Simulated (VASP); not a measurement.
# CuAu: density of states

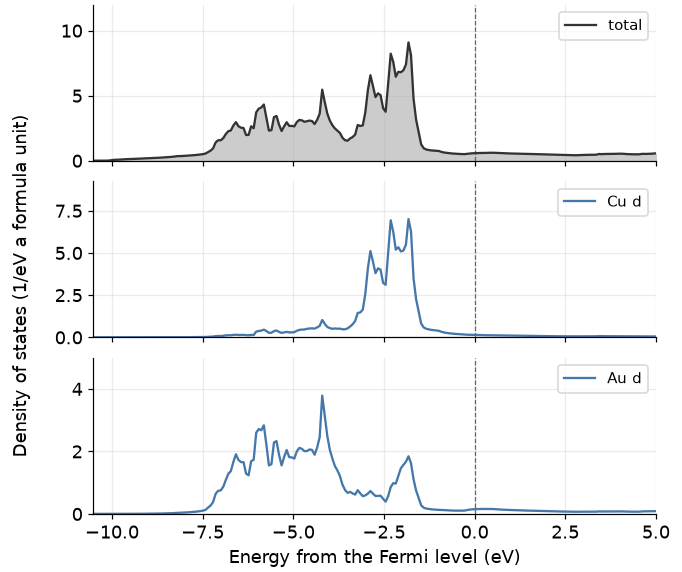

Tetraauricupride (CuAu) in the tetragonal space group P4/mmm, with a = 2.794 Å and c = 3.631 Å. Calculated in VASP with the PBEsol functional (14 × 14 × 11 k-points). The cell was relaxed with PBEsol. Zero is the Fermi level.

The density of states at the Fermi level is 0.57 per eV and formula unit. That is little beside the 2.0 that the 2 eV below average. By $\gamma = \pi^2 k_B^2 N(E_F)/3$ this means an electronic heat capacity of 1.4 mJ/(mol K²) times the temperature, before electron–phonon coupling raises it. The filled states reach without a break from zero down to about −10.0 eV and hold 22 electrons a formula unit; taken together they are a mix of Cu d (40 %) and Au d (40 %). Shares are parts of the total, and like the curves by orbital they count only what lies inside spheres round the atoms. Spin–orbit coupling is left out; with Au in the crystal it would split and shift some of these bands.

Run time: 39 s on 2 MPI ranks of AMD EPYC 7R43 (Zen 3), shared host (VASP, SCF and DOS, PBEsol, CuAu, 2 atoms, k-mesh 14×14×11, cutoff 400 eV).
